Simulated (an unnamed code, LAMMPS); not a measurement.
## A ladder of settings on ionic liquid ethylammonium Br- at 410 K (144 atoms)

Aim: see how far forces, energy, pressure and gap of ionic liquid ethylammonium Br- at 410 K (144 atoms) move when the settings change, and what each change costs. A setting counts as converged where the r.m.s. difference of forces stays under 1 % of the r.m.s. force.

Calculated with the unnamed code; Kohn-Sham DFT, PBE+D3(BJ), PAW (set soft_2), plane waves.

### Step 1. Starting point

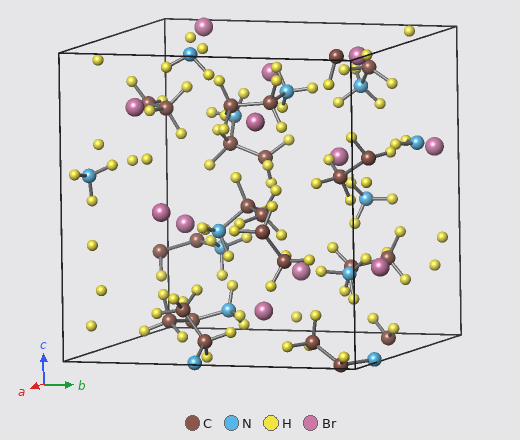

Start, viewed from a free direction; carbon brown, nitrogen blue, hydrogen yellow, bromine pink. Bonds to atoms that aren't drawn are left out. Some periodic images of atoms are drawn too.

The cell holds 144 atoms: 24 C, 12 N, 96 H and 12 Br. Its edges and angles: a = 11.655 Å, b = 11.655 Å, c = 11.655 Å, α = 90.0°, β = 90.0°, γ = 90.0°. 12 ethylammonium, 12 Br- placed at random, at 1.59 g/cm³; overlaps pushed apart, then 10 ps at 700 K with Joung-Cheatham ions (J. Phys. Chem. B 112, 9020 (2008)); MMFF94 bonds, angles, torsions, charges and radii (Halgren, J. Comput. Chem. 17, 490 (1996)) in harmonic and 12-6 forms; charges of ions scaled by 0.8. Snapshot after 30 ps at 410 K and fixed volume.

Limits known from the start: The network of contacts between molecules at the start is that of the classical potential that made the cell, and needn't be the one that DFT or experiment would give. The density was typed from a rule of thumb and may lie off the real one at this temperature. Only the Γ point is sampled in the main run, in a cell whose shortest periodic width is 12 Å.

### Step 2. How the cell was made

A classical potential makes the cell.

This step: classical MD, Joung-Cheatham ions (J. Phys. Chem. B 112, 9020 (2008)); MMFF94 bonds, angles, torsions, charges and radii (Halgren, J. Comput. Chem. 17, 490 (1996)) in harmonic and 12-6 forms; charges of ions scaled by 0.8 (LAMMPS 22 Jul 2025 - Update 4).

Input file in.lmp:

```
# ionic liquid ethylammonium Br-
units real
atom_style full
boundary p p p
bond_style harmonic
angle_style harmonic
dihedral_style opls
improper_style harmonic
special_bonds lj 0 0 0.5 coul 0 0 0.75
read_data data.lmp
neigh_modify delay 0 every 1 check yes one 4000
comm_modify cutoff 12.0
timestep 0.5
thermo_style custom step time temp pe press density
thermo_modify norm yes
# push overlapping molecules apart
pair_style soft 2.6
pair_coeff * * 0.0
variable a equal ramp(1,60)
fix ad all adapt 1 pair soft a * * v_a
velocity all create 700 387576 mom yes dist gaussian
fix lim all nve/limit 0.03
fix lan all langevin 700 700 50 387577 zero yes
thermo 1000
run 3000 post no
unfix ad
pair_style lj/cut/coul/long 9.0
pair_modify mix arithmetic tail yes
pair_coeff 1 1 0.0678 3.3680   # C
pair_coeff 2 2 0.0721 3.3270   # N
pair_coeff 3 3 0.0216 2.5400   # H
pair_coeff 4 4 0.0100 1.2000   # H
pair_coeff 5 5 0.0270 4.9017   # Br
kspace_style pppm 1.0e-4
# [... 17 lines left out ...]
compute msd all msd com yes
thermo 7500
fix md all nvt temp 410 410 100
run 30000 post no
print "== T410: mean square displacement over the hold $(c_msd[4]:%.2f) A^2"
unfix md
uncompute msd
write_dump all custom T410.dump id type xs ys zs modify sort id
```

Command:

```console
lmp -in in.lmp -log none -nocite
```

Numbers of over 12 decimals in the logs are rounded to 6 here.

The log of the run:

```text
LAMMPS (22 Jul 2025 - Update 4)
Reading data file ...
  orthogonal box = (0 0 0) to (11.65456 11.65456 11.65456)
  144 atoms
  orthogonal box = (0 0 0) to (11.65456 11.65456 11.65456)
  120 bonds
  216 angles
  216 dihedrals
   Step          Time           Temp          PotEng         Press         Density
         0   0              700           -0.12303494     8272.1341      1.5859988
      1000   500            569.39943      1.4374846      21576.986      1.5859988
      2000   1000           578.31557      1.6510724      33234.103      1.5859988
      3000   1500           496.80137      1.3840548      17409.106      1.5859988
PPPM initialization ...
  G vector (1/distance) = 0.28260976
  grid = 6 6 6
  estimated relative force accuracy = 6.0847917e-05
   Step          Time           Temp          PotEng         Press         Density
      3000   1500           496.80137      6.8974256      267457.92      1.5859988
      3100   1550           496.80137     -7.4546341      17734.393      1.5859988
      3200   1600           496.80137     -7.7049373      16205.177      1.5859988
      3294   1647           496.80137     -7.746982       15975.92       1.5859988
Minimization stats:
  Stopping criterion = energy tolerance
  Energy initial, next-to-last, final =
      6.89742562116515  -7.74691192149032  -7.74698196788233
  Force two-norm initial, final = 4585.827 5.3978002
  Iterations, force evaluations = 294 572
   Step          Time           Temp          PotEng         Press         Density
         0   0              700           -7.746982       18477.05       1.5859988
      1000   500            591.3566      -6.032364       18935.096      1.5859988
      2000   1000           539.11375     -6.3063012      18746.001      1.5859988
   Step          Time           Temp          PotEng         Press         Density
      2000   1000           539.11375     -6.3063012      18746.001      1.5859988
[... 5 lines left out ...]
   Step          Time           Temp          PotEng         Press         Density
[... 4 lines left out ...]
   Step          Time           Temp          PotEng         Press         Density
[... 2 lines left out ...]
     30000   29000          428.16124     -6.6480627      15607.167      1.5859988
     37500   36500          404.79209     -6.5567611      22758.991      1.5859988
     45000   44000          402.86306     -6.6800348      18145.501      1.5859988
     47000   46000          416.52134     -6.6128581      16454.68       1.5859988
== T410: mean square displacement over the hold 4.71 A^2
```

The input also reads data.lmp (atoms, bonds and types; not printed here).

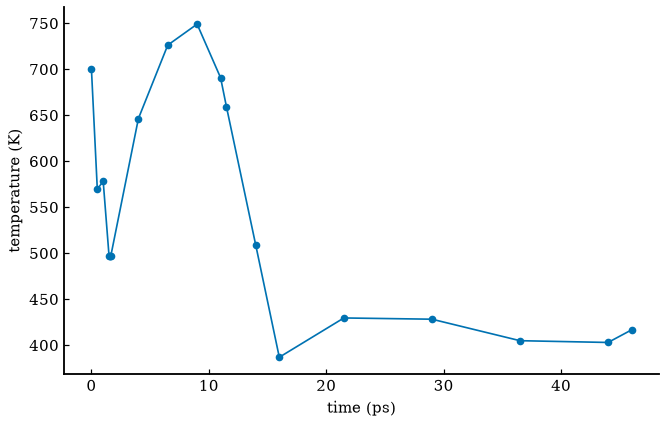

Temperature against time.

### Step 3. Plane-wave single point

This run is the reference for what follows, at a cutoff of 420 eV.

Input file input.yaml:

```yaml
crystal:
  lattice:
    - [11.65456, 0.0, 0.0]
    - [0.0, 11.65456, 0.0]
    - [0.0, 0.0, 11.65456]
  atoms:
    - { symbol: C, position: [0.08929, 0.00548, 0.25596] }
    - { symbol: C, position: [0.00997, 0.10311, 0.28554] }
    - { symbol: "N", position: [0.07979, 0.21281, 0.27252] }
    - { symbol: H, position: [0.04193, 0.92887, 0.22928] }
    - { symbol: H, position: [0.13962, 0.99151, 0.33231] }
    - { symbol: H, position: [0.14317, 0.02831, 0.18357] }
    - { symbol: H, position: [0.98014, 0.09788, 0.37674] }
    - { symbol: H, position: [0.93542, 0.11047, 0.22543] }
    - { symbol: H, position: [0.02481, 0.27914, 0.30112] }
    - { symbol: H, position: [0.16296, 0.20668, 0.30409] }
    - { symbol: H, position: [0.10364, 0.22218, 0.18606] }
    - { symbol: C, position: [0.61305, 0.44625, 0.79726] }
    - { symbol: C, position: [0.58657, 0.57174, 0.80731] }
    - { symbol: "N", position: [0.46159, 0.58328, 0.82985] }
    - { symbol: H, position: [0.63057, 0.41368, 0.87953] }
    - { symbol: H, position: [0.68487, 0.44709, 0.72908] }
    - { symbol: H, position: [0.54399, 0.40086, 0.75725] }
    - { symbol: H, position: [0.60599, 0.61598, 0.73095] }
    - { symbol: H, position: [0.62655, 0.60842, 0.8841] }
    - { symbol: H, position: [0.44618, 0.66544, 0.84155] }
    - { symbol: H, position: [0.40779, 0.54774, 0.77199] }
    - { symbol: H, position: [0.45223, 0.54589, 0.9065] }
    - { symbol: C, position: [0.84668, 0.35697, 0.15932] }
    - { symbol: C, position: [0.84728, 0.43042, 0.05843] }
    - { symbol: "N", position: [0.95434, 0.4332, 0.00113] }
    - { symbol: H, position: [0.77307, 0.37881, 0.21633] }
    - { symbol: H, position: [0.93336, 0.35709, 0.20435] }
    - { symbol: H, position: [0.8301, 0.26116, 0.14362] }
    - { symbol: H, position: [0.83628, 0.51544, 0.08911] }
    - { symbol: H, position: [0.78166, 0.41331, 0.00059] }
    - { symbol: H, position: [0.97275, 0.35787, 0.95979] }
    - { symbol: H, position: [0.95984, 0.49804, 0.93764] }
    [... 106 atom lines left out ...]
    - { symbol: Br, position: [0.703, 0.98241, 0.29727] }
    - { symbol: Br, position: [0.35608, 0.72073, 0.61054] }
    - { symbol: Br, position: [0.86629, 0.29376, 0.47543] }
    - { symbol: Br, position: [0.51578, 0.84883, 0.95806] }
    - { symbol: Br, position: [0.23224, 0.44636, 0.8636] }
    - { symbol: Br, position: [0.79978, 0.18483, 0.80656] }
kpoints:
  mp_grid: { grid: [1, 1, 1] }
hamiltonian:
  xc: pbe
  dispersion: d3bj
scf:
  occupations: { method: fixed }
output:
  forces: true
  stress: true
  populations: true
  dos:
    method: { smearing: { sigma: 0.1 } }
    de: 0.1
    projected: { site_lists: { Br: [Br], C: [C], H: [H], "N": ["N"] } }
  eigenvalues: true
  write_density: true
  write_potential: true
  volumetric_format: npy
  elf: true
```

Command:

```console
dft run input.yaml --threads 4 --pin off --max-ram 15872MiB --backend cpu --events-out ev --progress --plain --runs-dir out
```

The log of the run:

```text
Engine: dft, aarch64-unknown-linux-gnu
Pseudopotentials: kind: paw
Pseudopotential: C, paw, valence charge 4, recommended cutoff 420 eV (normal), C.paw
Pseudopotential: N, paw, valence charge 5, recommended cutoff 420 eV (normal), N.paw
Pseudopotential: H, paw, valence charge 1, recommended cutoff 420 eV (normal), H.paw
Pseudopotential: Br, paw, valence charge 7, recommended cutoff 420 eV (normal), Br.paw
[... 5 lines on functional and potentials left out ...]
Crystal: 144 atoms, lattice volume = 1583.025 Å³
Basis set: ecut = 420 eV, 31103 PW (Γ), exchange–correlation on 160×160×160 points (8 copies of the dense FFT grid, shifted against one another)
Bands: 312, of which v1, the nominal top of the filled ones, is band 168 counted from 1 (167 counted from 0)
Symmetry: 1 space group operations
Space group: P1 (ITA 1), of the structure as read, at distance tolerance 1.2e-4 Å
k-points: 1
[... 9 lines on functional and potentials left out ...]
Initial density: superposition of atomic densities (neutral atoms: chi_scale 0, normalization atom), corrected by the library's trained network
Initial wavefunctions: pseudopotential atomic-orbital guess
Functional: x = pbe(κ = 0.804, μ = 0.219515), c = pbe(β = 0.066725)
SCF iter   1: F=—  HF=-45597.067308 eV  |F-HF|=—  |Δ(HF+E_count)|=         —  Δρ=3.52e-3  dr2=4.12e-1  ethr=1.77e-3  ⟨swp⟩=5.0  Hψ=1141  notcnv=0  defer=140
preconditioner: auto → Resta (q_TF=auto, 2.107 Å⁻¹)  ε∞=2.3  [insulator: Δε(μ)=3.829 eV  Ē_g=14.552 eV  n_scr=250 (ndim 8)  ℏωp=16.5 eV  f_vac=0.118  ε∞_Penn≈2.3]
SCF iter   2: F=—  HF=-45596.950818 eV  |F-HF|=—  |Δ(HF+E_count)|=   1.16e-1  Δρ=1.70e-3  dr2=7.17e-2  ethr=1.23e-4  ⟨swp⟩=2.0  Hψ=469  notcnv=0  defer=142
SCF iter   3: F=—  HF=-45596.933189 eV  |F-HF|=—  |Δ(HF+E_count)|=   1.76e-2  Δρ=5.97e-4  dr2=1.02e-2  ethr=2.13e-5  ⟨swp⟩=3.0  Hψ=302  notcnv=0  defer=142
SCF iter   4: F=—  HF=-45596.932258 eV  |F-HF|=—  |Δ(HF+E_count)|=   9.31e-4  Δρ=2.32e-4  dr2=1.03e-3  ethr=3.04e-6  ⟨swp⟩=2.0  Hψ=345  notcnv=0  defer=142
SCF iter   5: F=—  HF=-45596.932390 eV  |F-HF|=—  |Δ(HF+E_count)|=   1.32e-4  Δρ=7.05e-5  dr2=8.82e-5  ethr=3.08e-7  ⟨swp⟩=2.0  Hψ=345  notcnv=0  defer=142
SCF iter   6: F=—  HF=-45596.932547 eV  |F-HF|=—  |Δ(HF+E_count)|=   1.57e-4  Δρ=2.29e-5  dr2=7.76e-6  ethr=2.62e-8  ⟨swp⟩=2.0  Hψ=470  notcnv=0  defer=141
SCF iter   7: F=—  HF=-45596.932552 eV  |F-HF|=—  |Δ(HF+E_count)|=   4.60e-6  Δρ=8.34e-6  dr2=1.02e-6  ethr=2.31e-9  ⟨swp⟩=3.0  Hψ=340  notcnv=0  defer=141
SCF iter   8: F=—  HF=-45596.932552 eV  |F-HF|=—  |Δ(HF+E_count)|=   6.01e-7  Δρ=2.65e-6  dr2=1.13e-7  ethr=3.03e-10  ⟨swp⟩=3.0  Hψ=340  notcnv=0  defer=141
SCF iter   9: F=-45596.932552 eV  HF=-45596.932552 eV  |F-HF|=9.82e-9  |Δ(HF+E_count)|=   6.44e-8  Δρ=7.30e-7  dr2=8.79e-9  ethr=2.98e-11  ⟨swp⟩=25.0  Hψ=3317  notcnv=0
SCF 1 converged in 9 iterations: F = -45596.932552 eV  dr2 = 8.79e-9
  greatest PAW one-centre occupation: 0.914 electrons in one spin orbital (limit 2), on the Br atom at site 133 (counted from 0), in its partial waves of l = 0
SCF converged after 9 iterations
Free energy (F): -45596.932552 eV
Harris-Foulkes:  -45596.932552 eV  (|F-HF|=9.82e-9)
Internal energy: -45596.932552 eV  (E = F + TS)
E sigma→0 (E₀):  -45596.932552 eV
Fermi energy:    0.119035 eV
--- Per-component energies (eV) ---
  E_band       = -2446.566852
  E_kinetic    = 6747.122085
  E_local      = -17674.923451  (includes V_loc(G=0)·N_el)
  E_nonlocal   = 2212.025052
  E_hartree    = 5793.672586
  E_xc         = -5913.650165
  E_vxc        = -4701.416779  (∫ρ·V_xc dr)
  E_paw        = -30940.281653  (= ΣΔE_a)
  E_vpaw       = -616.593432  (= ΣTr[D̂ρ^β])
  E_aug_tail   = -0.126917  (compensation charges beyond the density's cutoff)
  E_ewald      = -5812.491941
  E_disp       = -8.278148  (pairwise vdW)
  E_smearing   = -0.000000  (= −TS)
  E_closure    = -0.000000  (closes the sum)
  Σ components = -45596.932552   (vs F -45596.932552, Δ=0.00e0)
--- Forces (eV/Å), atoms counted from 1 ---
  atom   1  C     -0.66973066     0.07206054    -0.02743018
  atom   2  C     -0.05387441     0.30286321    -0.22719789
  atom   3  N     -0.92662160    -0.27654291    -0.45826352
  atom   4  H     -0.01861370    -0.08537470     0.25476088
  atom   5  H      0.48393662    -0.42277517     0.23505734
  atom   6  H      0.28143672     0.05983887    -0.25657508
  atom   7  H      0.05109502     0.25825353    -0.84118265
  atom   8  H      0.52731659     0.05907818     0.63608587
  atom   9  H      1.29124134    -0.24176153     0.08518574
  atom  10  H     -0.07185748     0.27433264     1.36313032
  atom  11  H     -1.02882986     0.09457221    -0.37385979
  atom  12  C      1.55208463     1.27874327    -2.74299284
  atom  13  C     -0.69766876    -0.70623545     0.98234370
  atom  14  N      1.65468963    -0.56175344     0.16955301
[...]
atom 143  Br    -0.08501296    -0.05767061     0.08861618
  atom 144  Br    -0.13603107     0.00366493     0.03943442
  max |Σ_I F_I| component: 2.22e-5 eV/Å
--- Stress (GPa, compression-positive) ---
        2.318978      -0.632170      -0.182919
       -0.632170       2.449326      -0.592952
       -0.182918      -0.592952       1.507418
  P = ⅓ Tr σ = 2.0919 GPa (20.919 kbar)
--- Band table (eV) ---
  k-point 0: bands = ["-20.4761", "-20.4086", "-20.0710", "-20.0604", [... 296 levels ...], "10.7325", "10.7648", "10.7766", "10.8504", "10.8844", "10.9370", "10.9947", "11.0510", "11.1135", "11.2049", "11.2324", "11.2716"]
--- Löwdin populations: 144 sites ---
  site symbol       q [e]
     0      C      4.4640
     1      C      4.1326
     2      N      5.3390
[...]
143     Br      7.6883
  spilling = 0.012169 (of n_electrons = 336.000000)
```

Wall time 19 s (4 threads of Arm Neoverse V1, shared host); peak memory 1.7 GiB; 74 s of CPU time.

The column dr2 measures how far the density is from self-consistency, as an energy; F and HF (Harris–Foulkes) agree once it is small.

The run gave:

```yaml
free_energy: -45596.9326 eV
free_energy_per_atom: -316.6454 eV/atom
scf_cycles: 9
pressure: 2.092 GPa
r_m_s_force_component: 1.084 eV/Å
longest_force: 5.678 eV/Å
fermi_energy: 0.119 eV
spacing_of_highest_filled_and_lowest_empty_level: 3.614 eV
spilling_of_the_projection: 0.01217
```

The r.m.s. force component of 1.1 eV/Å and the pressure of 2.1 GPa set the scale for the differences below.

### Step 4. Support functions low

The cell is solved in localised support functions.

This step: Kohn-Sham DFT, PBE+D3(BJ), PAW (set soft_2), localised support functions (low) (unnamed code).

input.yaml, the sections that differ from step 3:

```yaml
scf:
  occupations: { method: fixed }
  eigensolver: { kind: { support_functions: { accuracy: low } } }
  max_iter: 150
output:
  forces: true
  stress: true
  populations: true
  dos:
    method: { smearing: { sigma: 0.08 } }
    de: 0.1
    projected: { site_lists: { Br: [Br], C: [C], H: [H], "N": ["N"] } }
  eigenvalues: true
# crystal, kpoints, hamiltonian: as in step 3
```

The log of the run:

```text
Warning: scf.eigensolver.kind.support_functions: disabling space-group detection — the functions' gradient is summed over unrotated k-points, so no spatial operation reduces the k-mesh or symmetrises the density; time reversal is kept, so that k and −k are solved as one point where they differ and the mesh holds both, and exact exchange and, on two spinor components, a DFT+U term hold to it where the run has them: [...]
settings of this run that can trade accuracy for cost: scf.eigensolver.kind.support_functions; scf.eigensolver.kind.support_functions.accuracy: low [...]
[...]
Crystal: 144 atoms, lattice volume = 1583.025 Å³
Basis set: ecut = 420 eV, 31103 PW (Γ), exchange–correlation on 160×160×160 points (8 copies of the dense FFT grid, shifted against one another)
Bands: 202, of which v1, the nominal top of the filled ones, is band 168 counted from 1 (167 counted from 0)
Symmetry: 1 space group operations
k-points: 1
[...]
SCF iter   1: F=—  HF=-45605.861645 eV  |F-HF|=—  |Δ(HF+E_count)|=         —  Δρ=9.17e-2  dr2=1.59e2  ethr=1.00e-1
[...]
SCF iter  10: F=—  HF=-45597.366036 eV  |F-HF|=—  |Δ(HF+E_count)|=   6.14e-3  Δρ=4.48e-5  dr2=3.93e-5  ethr=3.14e-8  κ⁻¹=1.8e-6(r=7)
SCF iter  11: F=-45597.370270 eV  HF=-45597.370268 eV  |F-HF|=1.51e-6  |Δ(HF+E_count)|=   4.23e-3  Δρ=9.10e-6  dr2=2.12e-6  ethr=1.17e-8
SCF 1 converged in 11 iterations: F = -45597.411545 eV  dr2 = 2.12e-6
[...]
output.dos: on the support functions the solved levels are converged up to 5.730 eV from the Fermi level, so that the curves end at 5.206 eV, below the run's highest bands: a larger scf.n_extra_bands or scf.max_iter (beside forces or a stress its default or more) can extend them
SCF converged after 11 iterations
Stability not checked: this state was not tested for a lower state beside it, because the mixer in use, unlike msr1, does not test its closes by its own steps (another_mixer; see scf.mixing.algorithm and scf.lower_state_search)
Free energy (F): -45597.411545 eV
[...]
Internal energy: -45597.411545 eV  (E = F + TS)
E sigma→0 (E₀):  -45597.411545 eV
Fermi energy:    0.118905 eV
[...]
Σ components = -45597.411545   (vs F -45597.411545, Δ=0.00e0)
--- Forces (eV/Å), atoms counted from 1 ---
  atom   1  C     -0.66317227     0.06290013    -0.02931237
  atom   2  C     -0.06724339     0.30309595    -0.22256862
  atom   3  N     -0.91714002    -0.26550091    -0.46141765
  atom   4  H     -0.01298512    -0.07704864     0.25718300
[...]
atom 144  Br    -0.13616291     0.00253638     0.03979389
  max |Σ_I F_I| component: 4.88e-3 eV/Å
--- Stress (GPa, compression-positive) ---
        2.291430      -0.631516      -0.188050
       -0.631506       2.423931      -0.591370
       -0.188050      -0.591372       1.469442
  P = ⅓ Tr σ = 2.0616 GPa (20.616 kbar)
--- Band table (eV) ---
[...]
--- Löwdin populations: 144 sites ---
  site symbol       q [e]
     0      C      4.4639
     1      C      4.1326
     2      N      5.3387
[...]
143     Br      7.6884
  spilling = 0.012173 (of n_electrons = 336.000000)
[...]
```

Run time: 78 s. Hardware: 4 threads; peak memory 2.1 GiB.

The program notes that the band table was not solved further than the SCF left it and it switched symmetry off.

Keys that differ from the reference: support_functions.accuracy = "low" and scf.max_iter = 150.

Forces differ from the reference by 7.0 meV/Å r.m.s., 0.64 % of their size, within a tolerance of 1 %; the energy by -3.3 meV/atom and the pressure by -0.030 GPa. It took 78 s and 11 cycles; the reference's time can't be set against it, since the two runs asked for unlike analyses.

[end of part 1 of 4]

[Logs are printed without paths, hosts, clocks, repeated set-up lines and the standing remarks that a program may print on its own settings, such as how far it seeks lower states.]

[Hosts, paths, dates, database ids (printed as entryN), source tags and the programs' standing remarks are cut or masked in the printed files.]

[The MMFF94 radii named for the starting cell were scaled by 0.96; in molecules described by MMFF94, hydrogen bound to N, O or S took a small fixed 12-6 site in their place.]
